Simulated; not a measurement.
# Which axis? Three views of CdMoO₄

CdMoO₄, tetragonal, space group I4₁/a (No. 88), with a = 5.090 Å and c = 10.861 Å. This is the relaxed structure, by LDA.

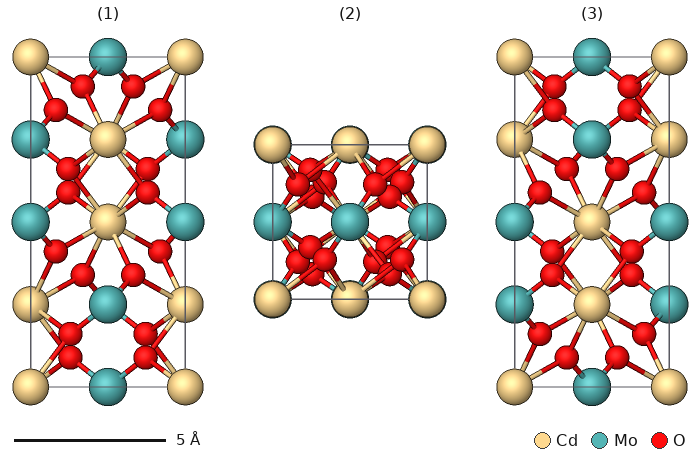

## Exercises

1. Which panel looks down c?

## Answers

1. Panel (2). Down c the outline of a tetragonal cell is a square, 5.09 Å on a side. The other two show rectangles of 5.09 by 10.86 Å.

Atoms that lie behind one another merge in such a view: the 39 balls drawn show at 31 places down a, 31 places down b and 25 places down c.

The run (cell relaxation, LDA, CdMoO4, 12 atoms, k-mesh 7×7×7, cutoff 420 eV) took 2.8 min on 1 thread of Intel Xeon Platinum 8488C (Sapphire Rapids), shared host.
